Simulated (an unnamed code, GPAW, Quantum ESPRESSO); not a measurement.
# Angle-resolved view of monolayer ZrHBr, part 5 of 6

Wanted: the bands by layer, the work function or ionisation potential, and valence spectra of monolayer ZrHBr.

unnamed code, Quantum ESPRESSO 7.5 and GPAW 26.7.0; DFT, LDA, plane-wave PAW, default files, scalar-relativistic (the session's first sound run).

So far, work function, upper face (eV): 3.75 in steps 3, 4 and 6.

**8. Quantum ESPRESSO: bands**

Level of this step: DFT, LDA, plane waves, ultrasoft GBRV pseudopotentials, scalar-relativistic (Quantum ESPRESSO).

The bands are solved at chosen points on the fixed potential, and their plane-wave coefficients give each state's share by layer.

The input, bands.in:

```
&control
  calculation = 'bands'
  prefix = 'pes'
  outdir = './tmp'
  pseudo_dir = './pp'
  verbosity = 'high'
/
&system
  ibrav = 0
  nat = 6
  ntyp = 3
  ecutwfc = 40.0
  ecutrho = 200.0
  occupations = 'smearing'
  nbnd = 28
  smearing = 'fd'
  degauss = 0.00367
/
&electrons
  conv_thr = 6e-09
  mixing_beta = 0.3
  electron_maxstep = 120
  mixing_mode = 'local-TF'
  diago_full_acc = .true.
/
ATOMIC_SPECIES
Br 79.9040 br_lda_v1.4.uspp.F.UPF
Zr 91.2240 zr_lda_v1.uspp.F.UPF
H 1.0080 h_lda_v1.4.uspp.F.UPF
CELL_PARAMETERS angstrom
 3.450975235 -0.000000000 0.000000000
 -1.725487617 2.988632221 0.000000000
 0.000000000 0.000000000 21.775042781
ATOMIC_POSITIONS crystal
Br 0.666666667 0.333333333 0.647897380
Zr 0.333333333 0.666666667 0.564083887
H 0.666666667 0.333333333 0.527222885
H 0.333333333 0.666666667 0.472777115
Zr 0.666666667 0.333333333 0.435916113
Br 0.333333333 0.666666667 0.352102620
K_POINTS crystal
48
 0.33333333 0.33333333 0.00000000 1
 0.31666667 0.31666667 0.00000000 1
 0.30000000 0.30000000 0.00000000 1
 0.28333333 0.28333333 0.00000000 1
 0.26666667 0.26666667 0.00000000 1
 0.25000000 0.25000000 0.00000000 1
 ! [... 40 more points ...]
 0.36666667 0.26666667 0.00000000 1
 0.35000000 0.30000000 0.00000000 1
```

Launch:

```console
> OMP_NUM_THREADS=1 mpirun -n 8 pw.x -nk 8 -in bands.in > bands.out
```

Log:

```text
[banner, memory and clock lines left out]
Program PWSCF v.7.5 starts

          URL

     Atomic positions and unit cell read from directory:
     ./tmp/pes.save/

     Message from routine setup:
     using ibrav=0 with symmetry is DISCOURAGED, use correct ibrav instead

     G-vector sticks info

     bravais-lattice index     =            0
     lattice parameter (alat)  =       6.5214  a.u.
     unit-cell volume          =    1515.5488 (a.u.)^3
     number of atoms/cell      =            6
     number of atomic types    =            3
     number of electrons       =        40.00
     number of Kohn-Sham states=           28
     kinetic-energy cutoff     =      40.0000  Ry
     charge density cutoff     =     200.0000  Ry
     Exchange-correlation=  SLA  PZ   NOGX NOGC
                           (   1   1   0   0   0   0   0)

     celldm(1)=   6.521398  celldm(2)=   0.000000  celldm(3)=   0.000000
     celldm(4)=   0.000000  celldm(5)=   0.000000  celldm(6)=   0.000000

     crystal axes: (cart. coord. in units of alat)
               a(1) = (   1.000000  -0.000000   0.000000 )
               a(2) = (  -0.500000   0.866025   0.000000 )
               a(3) = (   0.000000   0.000000   6.309823 )

     reciprocal axes: (cart. coord. in units 2 pi/alat)
               b(1) = (  1.000000  0.577350 -0.000000 )
               b(2) = (  0.000000  1.154701 -0.000000 )
               b(3) = ( -0.000000 -0.000000  0.158483 )

     PseudoPot. # 1 for Br read from file:
     ./pp/br_lda_v1.4.uspp.F.UPF
     Pseudo is Ultrasoft + core correction, Zval =  7.0
     Generated by new atomic code, or converted to UPF format
     Using radial grid of  879 points,  6 beta functions with:
                l(1) =   0
                l(2) =   0
                l(3) =   1
                l(4) =   1
                l(5) =   2
                l(6) =   2
     Q(r) pseudized with  8 coefficients,  rinner =    1.100   1.100   1.100
                                                       1.100   1.100

     PseudoPot. # 2 for Zr read from file:
     ./pp/zr_lda_v1.uspp.F.UPF
     Pseudo is Ultrasoft + core correction, Zval = 12.0
     Generated by new atomic code, or converted to UPF format
     Using radial grid of  887 points,  6 beta functions with:
                l(1) =   0
                l(2) =   0
                l(3) =   1
                l(4) =   1
                l(5) =   2
                l(6) =   2
     Q(r) pseudized with  6 coefficients,  rinner =    1.200   1.200   1.200
                                                       1.200   1.200

     PseudoPot. # 3 for H  read from file:
     ./pp/h_lda_v1.4.uspp.F.UPF
     Pseudo is Ultrasoft, Zval =  1.0
     Generated by new atomic code, or converted to UPF format
     Using radial grid of  615 points,  2 beta functions with:
                l(1) =   0
                l(2) =   0
     Q(r) pseudized with  8 coefficients,  rinner =    0.700

     atomic species   valence    mass     pseudopotential
     Br                7.00    79.90400     Br( 1.00)
     Zr               12.00    91.22400     Zr( 1.00)
     H                 1.00     1.00800     H ( 1.00)

     12 Sym. Ops., with inversion, found

                                    s                        frac. trans.

      isym =  1     identity

 cryst.   s( 1) = (     1          0          0      )
                  (     0          1          0      )
                  (     0          0          1      )

 cart.    s( 1) = (  1.0000000  0.0000000  0.0000000 )
                  (  0.0000000  1.0000000  0.0000000 )
                  (  0.0000000  0.0000000  1.0000000 )

      isym =  2     180 deg rotation - cart. axis [1,0,0]

 cryst.   s( 2) = (     1          0          0      )
                  (    -1         -1          0      )
                  (     0          0         -1      )

 cart.    s( 2) = (  1.0000000 -0.0000000  0.0000000 )
                  (  0.0000000 -1.0000000  0.0000000 )
                  (  0.0000000  0.0000000 -1.0000000 )

      isym =  3     120 deg rotation - cryst. axis [0,0,1]

 cryst.   s( 3) = (     0          1          0      )
                  (    -1         -1          0      )
                  (     0          0          1      )

 cart.    s( 3) = ( -0.5000000 -0.8660254  0.0000000 )
                  (  0.8660254 -0.5000000  0.0000000 )
                  (  0.0000000  0.0000000  1.0000000 )

      isym =  4     120 deg rotation - cryst. axis [0,0,-1]

 cryst.   s( 4) = (    -1         -1          0      )
                  (     1          0          0      )
                  (     0          0          1      )

 cart.    s( 4) = ( -0.5000000  0.8660254  0.0000000 )
                  ( -0.8660254 -0.5000000  0.0000000 )
                  (  0.0000000  0.0000000  1.0000000 )

      isym =  5     180 deg rotation - cryst. axis [0,1,0]

 cryst.   s( 5) = (    -1         -1          0      )
[...]
cart.    s( 5) = ( -0.5000000 -0.8660254  0.0000000 )
[...]
isym =  6     180 deg rotation - cryst. axis [1,1,0]

 cryst.   s( 6) = (     0          1          0      )
[...]
cart.    s( 6) = ( -0.5000000  0.8660254  0.0000000 )
[...]
isym =  7     inversion

 cryst.   s( 7) = (    -1          0          0      )
[...]
cart.    s( 7) = ( -1.0000000 -0.0000000  0.0000000 )
[...]
isym =  8     inv. 180 deg rotation - cart. axis [1,0,0]

 cryst.   s( 8) = (    -1          0          0      )
[...]
cart.    s( 8) = ( -1.0000000  0.0000000  0.0000000 )
[...]
isym =  9     inv. 120 deg rotation - cryst. axis [0,0,1]

 cryst.   s( 9) = (     0         -1          0      )
[...]
cart.    s( 9) = (  0.5000000  0.8660254  0.0000000 )
[...]
isym = 10     inv. 120 deg rotation - cryst. axis [0,0,-1]

 cryst.   s(10) = (     1          1          0      )
[...]
cart.    s(10) = (  0.5000000 -0.8660254  0.0000000 )
[...]
isym = 11     inv. 180 deg rotation - cryst. axis [0,1,0]

 cryst.   s(11) = (     1          1          0      )
                  (     0         -1          0      )
                  (     0          0          1      )

 cart.    s(11) = (  0.5000000  0.8660254  0.0000000 )
                  (  0.8660254 -0.5000000  0.0000000 )
                  (  0.0000000  0.0000000  1.0000000 )

      isym = 12     inv. 180 deg rotation - cryst. axis [1,1,0]

 cryst.   s(12) = (     0         -1          0      )
                  (    -1          0          0      )
[...]
k(    5) = (   0.2666667   0.4618802   0.0000000), wk =   0.0416667
        k(    6) = (   0.2500000   0.4330127   0.0000000), wk =   0.0416667
        k(    7) = (   0.2333333   0.4041452   0.0000000), wk =   0.0416667
        k(    8) = (   0.2166667   0.3752777   0.0000000), wk =   0.0416667
        k(    9) = (   0.2000000   0.3464102   0.0000000), wk =   0.0416667
        k(   10) = (   0.1833333   0.3175426   0.0000000), wk =   0.0416667
        k(   11) = (   0.1666667   0.2886751   0.0000000), wk =   0.0416667
        k(   12) = (   0.1500000   0.2598076   0.0000000), wk =   0.0416667
        k(   13) = (   0.1333333   0.2309401   0.0000000), wk =   0.0416667
        k(   14) = (   0.1166667   0.2020726   0.0000000), wk =   0.0416667
        k(   15) = (   0.1000000   0.1732051   0.0000000), wk =   0.0416667
        k(   16) = (   0.0833333   0.1443376   0.0000000), wk =   0.0416667
[...]
cryst. coord.
[...]
k(   41) = (   0.4666667   0.0666667   0.0000000), wk =   0.0416667
        k(   42) = (   0.4500000   0.1000000   0.0000000), wk =   0.0416667
        k(   43) = (   0.4333333   0.1333333   0.0000000), wk =   0.0416667
        k(   44) = (   0.4166667   0.1666667   0.0000000), wk =   0.0416667
        k(   45) = (   0.4000000   0.2000000   0.0000000), wk =   0.0416667
        k(   46) = (   0.3833333   0.2333333   0.0000000), wk =   0.0416667
        k(   47) = (   0.3666667   0.2666667   0.0000000), wk =   0.0416667
        k(   48) = (   0.3500000   0.3000000   0.0000000), wk =   0.0416667

     Dense  grid:    72455 G-vectors     FFT dimensions: (  30,  30, 192)

     Smooth grid:    51735 G-vectors     FFT dimensions: (  27,  27, 180)

     The potential is recalculated from file :
     ./tmp/pes.save/charge-density

     negative rho (up, down):  1.182E-01 0.000E+00
     Starting wfcs are   36 randomized atomic wfcs

     Band Structure Calculation
     Davidson diagonalization with overlap

     Computing kpt #:     1  of     6 on this pool

     Computing kpt #:     2  of     6 on this pool

     Computing kpt #:     3  of     6 on this pool

     Computing kpt #:     4  of     6 on this pool

     Computing kpt #:     5  of     6 on this pool

     Computing kpt #:     6  of     6 on this pool

     ethr =  1.50E-11,  avg # of iterations = 37.2

     End of band structure calculation

          k = 0.3333 0.5774 0.0000 (  6450 PWs)   bands (ev):

   -46.7624 -46.7624 -25.1110 -25.1110 -24.9872 -24.9180 -24.9180 -24.9054
   -14.0915 -14.0915  -3.9363  -3.9363  -3.7965  -3.7431  -3.1925  -3.1925
    -2.1907  -2.1907   0.7310   2.9489   3.1808   4.8150   4.8150   4.8586
     5.4016   5.4016   7.3427   7.3427

          k = 0.3167 0.5485 0.0000 (  6456 PWs)   bands (ev):

   -46.7637 -46.7615 -25.1150 -25.1105 -24.9856 -24.9210 -24.9195 -24.8951
   -14.0953 -14.0946  -4.0192  -3.9563  -3.7898  -3.6600  -3.1763  -3.1669
    -2.2072  -2.1697   0.7363   2.9139   3.1675   4.6657   4.8666   4.9927
     5.2974   5.5237   7.3062   7.3592

          k = 0.3000 0.5196 0.0000 (  6462 PWs)   bands (ev):

   -46.7654 -46.7609 -25.1215 -25.1118 -24.9841 -24.9208 -24.9177 -24.8785
   -14.1066 -14.1053  -4.1101  -4.0223  -3.7945  -3.5319  -3.1199  -3.1040
    -2.2173  -2.1426   0.7506   2.8209   3.1325   4.5097   4.8863   5.1384
     5.2796   5.6573   7.2802   7.3210

          k = 0.2833 0.4907 0.0000 (  6478 PWs)   bands (ev):

   -46.7676 -46.7608 -25.1280 -25.1131 -24.9854 -24.9185 -24.9072 -24.8607
   -14.1262 -14.1245  -4.1921  -4.0676  -3.8114  -3.4383  -3.0396  -2.9931
    -2.2184  -2.1060   0.7711   2.6913   3.0881   4.3505   4.8865   5.0929
     5.4936   5.7675   7.1980   7.2770

          k = 0.2667 0.4619 0.0000 (  6473 PWs)   bands (ev):

   -46.7703 -46.7610 -25.1332 -25.1128 -24.9885 -24.9136 -24.8915 -24.8421
   -14.1542 -14.1524  -4.2657  -4.0815  -3.8272  -3.3884  -2.9488  -2.8397
    -2.2075  -2.0569   0.7952   2.5447   3.0456   4.1950   4.8157   5.0960
     5.6957   5.8218   6.9846   7.2912

          k = 0.2500 0.4330 0.0000 (  6473 PWs)   bands (ev):

   -46.7735 -46.7618 -25.1373 -25.1093 -24.9910 -24.9073 -24.8729 -24.8232
[...]
5.8084   5.8095   6.7071   7.2745

          k = 0.2333 0.4041 0.0000 (  6467 PWs)   bands (ev):

[...]
5.7356   5.7933   6.3980   7.2107

          k = 0.2167 0.3753 0.0000 (  6479 PWs)   bands (ev):

[...]
5.6183   5.6585   6.0854   7.1742

          k = 0.2000 0.3464 0.0000 (  6467 PWs)   bands (ev):

[...]
5.4678   5.4857   5.7953   7.1782

          k = 0.1833 0.3175 0.0000 (  6481 PWs)   bands (ev):

[...]
5.2927   5.3947   5.5511   7.1900

          k = 0.1667 0.2887 0.0000 (  6489 PWs)   bands (ev):

[...]
5.1158   5.3576   5.3598   7.1353

          k = 0.1500 0.2598 0.0000 (  6503 PWs)   bands (ev):

[...]
4.9711   5.2005   5.3246   6.9504

          k = 0.1333 0.2309 0.0000 (  6499 PWs)   bands (ev):

[...]
4.8735   5.0696   5.2786   6.7257

          k = 0.1167 0.2021 0.0000 (  6503 PWs)   bands (ev):

[...]
4.8134   4.9635   5.2221   6.5141

          k = 0.1000 0.1732 0.0000 (  6511 PWs)   bands (ev):

[...]
4.7730   4.8847   5.1579   6.3002

          k = 0.0833 0.1443 0.0000 (  6523 PWs)   bands (ev):

[...]
4.7429   4.8326   5.0891   6.0851

[...]
k = 0.4667 0.3464 0.0000 (  6436 PWs)   bands (ev):

[...]
5.5186   5.6661   6.0334   6.3418

          k = 0.4500 0.3753 0.0000 (  6442 PWs)   bands (ev):

[...]
5.4930   5.6562   6.2164   6.5973

          k = 0.4333 0.4041 0.0000 (  6448 PWs)   bands (ev):

[...]
5.4602   5.6987   6.4326   6.8487

          k = 0.4167 0.4330 0.0000 (  6454 PWs)   bands (ev):

[...]
5.4082   5.7360   6.6601   7.0752

          k = 0.4000 0.4619 0.0000 (  6470 PWs)   bands (ev):

[...]
5.3314   5.7358   6.8740   7.2468

          k = 0.3833 0.4907 0.0000 (  6462 PWs)   bands (ev):

[...]
-14.1157 -14.1137  -4.3717  -4.0688  -3.6459  -3.5731  -2.9805  -2.9243
    -2.2379  -2.1204   0.7772   2.6578   3.1121   4.7037   4.9714   5.1516
     5.2424   5.6910   7.0548   7.3443

          k = 0.3667 0.5196 0.0000 (  6438 PWs)   bands (ev):

   -46.7650 -46.7610 -25.1205 -25.1185 -24.9767 -24.9428 -24.9011 -24.8780
   -14.1035 -14.1021  -4.2169  -3.9873  -3.6969  -3.6095  -3.1143  -3.0642
    -2.2244  -2.1461   0.7529   2.8075   3.1393   4.6746   4.9081   5.0854
     5.2448   5.6108   7.1932   7.3795

          k = 0.3500 0.5485 0.0000 (  6438 PWs)   bands (ev):

   -46.7636 -46.7616 -25.1144 -25.1120 -24.9846 -24.9294 -24.9110 -24.8959
   -14.0949 -14.0942  -4.0589  -3.9258  -3.7634  -3.6841  -3.1809  -3.1562
    -2.2084  -2.1698   0.7366   2.9118   3.1683   4.7071   4.8708   4.9562
     5.3089   5.5099   7.2879   7.3730

     XML data file, pseudopotentials, collected wavefunctions

```

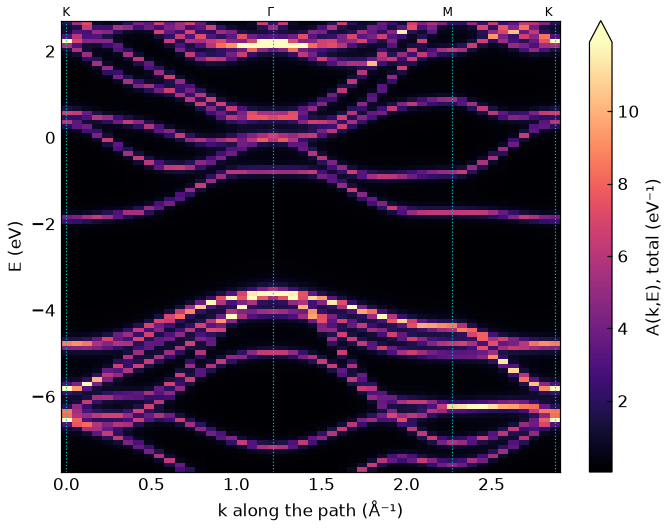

A(k,E), total over k along the path and E. Zero: Fermi level.

Peaks of A(k,E) at the labelled points: for each region the eleven nearest the zero at most, each over 6 % of that point's highest, and the highest may be left out; weight and spread sum the levels within three half widths or 0.3 eV, so near peaks share levels. Peaks of the spectral function, the first 40 of 69 rows:

```csv
point,weight on,E (eV),A (1/eV),weight near the peak,rms spread of levels (eV)
K,total,-6.54,13.5,4,0.085
K,total,-6.4,11.14,4,0.085
K,total,-5.8,12.66,2,0
K,total,-4.8,12.65,2,0
K,total,-1.88,6.35,1,0
K,total,0.34,6.605,2,0.116
K,total,0.56,6.6,2,0.116
K,total,2.2,16.43,3,0.021
K,top,-6.54,4.388,1.588,0.084
K,top,-6.4,5.181,1.588,0.084
K,top,-5.8,5.583,0.883,0
K,top,-4.8,4.483,0.708,0
K,top,-1.88,1.083,0.17,0
K,top,0.34,2.574,0.76,0.116
K,top,0.56,2.441,0.76,0.116
K,top,2.2,5.816,1.056,0.02
K,middle,-6.56,4.787,0.825,0.04
K,middle,-5.8,1.497,0.234,0
K,middle,-4.8,3.679,0.583,0
K,middle,-1.88,4.184,0.66,0
K,middle,0.34,1.456,0.48,0.115
K,middle,0.56,1.718,0.48,0.115
K,middle,2.22,4.832,0.888,0.021
Γ,total,-7.16,6.199,1,0
Γ,total,-4.98,6.428,1,0
Γ,total,-4.06,6.693,1,0
Γ,total,-3.62,20.29,4,0.026
Γ,total,-0.78,6.368,1,0
Γ,total,0,12.46,2,0
Γ,total,0.5,12.81,2,0
Γ,total,2.12,14.85,4,0.057
Γ,total,2.24,14.66,4,0.057
Γ,total,2.58,6.788,1,0
Γ,top,-7.16,2.33,0.376,0
Γ,top,-4.98,2.407,0.374,0
Γ,top,-4.06,2.18,0.317,0
Γ,top,-3.62,9.838,1.943,0.026
Γ,top,-0.78,2.28,0.358,0
Γ,top,0,3.794,0.607,0
Γ,top,0.5,4.636,0.725,0
```

(Continued in part 6 of 6.)

[Logs are printed without paths, hosts, clocks, repeated set-up lines and the standing remarks that a program may print on its own settings, such as how far it seeks lower states.]

[Hosts, paths, dates, database ids (printed as entryN), source tags and the programs' standing remarks are cut or masked in the printed files.]

[Maps of the electrostatic potential energy from the unnamed code leave out the sawtooth potential of an applied field or a dipole correction, so their vacuum need not be flat; work functions include it.]
